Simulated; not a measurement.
# WSe₂: electron bands

A single layer of WSe₂ with a hexagonal cell, 3.4 Å from its lowest to its highest nuclei; a = 3.290 Å in the plane. The bands below were taken from a PBE calculation with spin–orbit coupling by the program (a plane-wave cutoff of 420 eV and 12 × 12 × 1 k-points). Dots are the computed points. Zero is the top of the valence band.

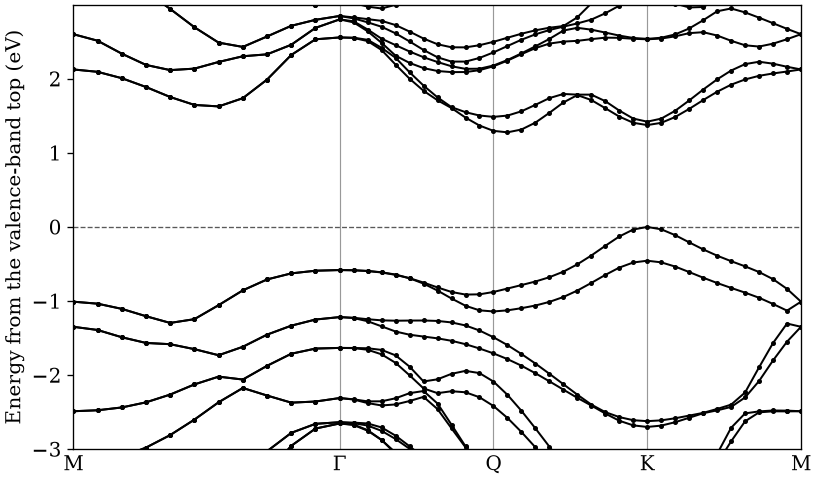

Along this path the valence-band top lies at K and the conduction-band bottom between Q and K (about 9 % of the way from Q). That makes an indirect gap of 1.28 eV. Vertical transitions start at 1.38 eV, at K. PBE as a rule gives too small a gap, so the measured one is probably larger.

Cost of the run (SCF and bands, PBE, spin-orbit, WSe2, 3 atoms, k-mesh 12×12×1, cutoff 420 eV): 46 s of wall time on 4 threads of Intel Xeon at 2.60GHz (Ice Lake), shared host.
